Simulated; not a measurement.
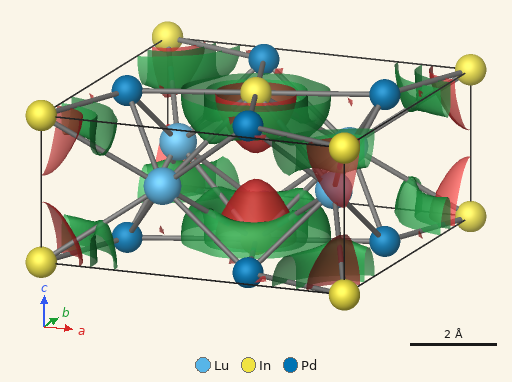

*Lu₂InPd₂. Density of the crystal less the densities of its In sublattice and of the rest (Lu and Pd), each computed alone with the atoms in place (the rest without spin, the In sublattice without): green surfaces at +0.02 and red ones at −0.02 e/Å³, in the conventional cell seen slightly off an axis (the regions close to the nuclei are left out). Cores are masked to 1.0 Å (Lu), 0.9 Å (In) and 0.9 Å (Pd).*

Space group P4/mbm; the calculation finds a residual pressure of about 3 GPa at this fixed cell. The cell comes from a database of computed structures, not from a measurement.

These are results of an electronic-structure code, DFT PBE, scalar-relativistic, plane waves, PAW, not measurements.

Core electrons are frozen (PAW), so the fields are smoothed inside the atomic spheres.

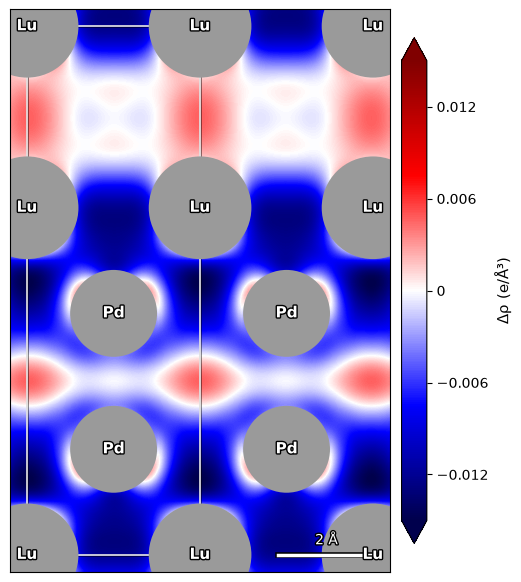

The same field as a map on the (110) plane of the conventional cell, with grey discs over the atomic cores.

Question: Which way does charge flow, and where does it go?

Answer: Over the whole cell, outside the masked cores, the largest gain, 0.03 e/Å³, lies 1.5 Å from an indium nucleus and 1.5 Å from a palladium one, and the largest loss lies at the edge of the masked core of In.
About 0.5 e is rearranged for each In atom.
By Bader's partition In carries −0.37 e, so it takes electrons from the rest. Among metals such charges hang on how the charge between the atoms is shared out.

Question: How much energy binds the In sublattice to the rest, with both frozen?

Answer: E(crystal) − E(In sublattice) − E(rest) is −3.0 eV for each In atom (negative: bound). The references are the frozen sublattices, not the elements, so this isn't a formation energy. A moment in a sublattice run without spin would make it less negative.

Run times: 3.1 min (whole crystal), 2.1 min (the rest) and 14 s (sublattice In), on 2 threads of Arm Neoverse N1, with other jobs on the host.
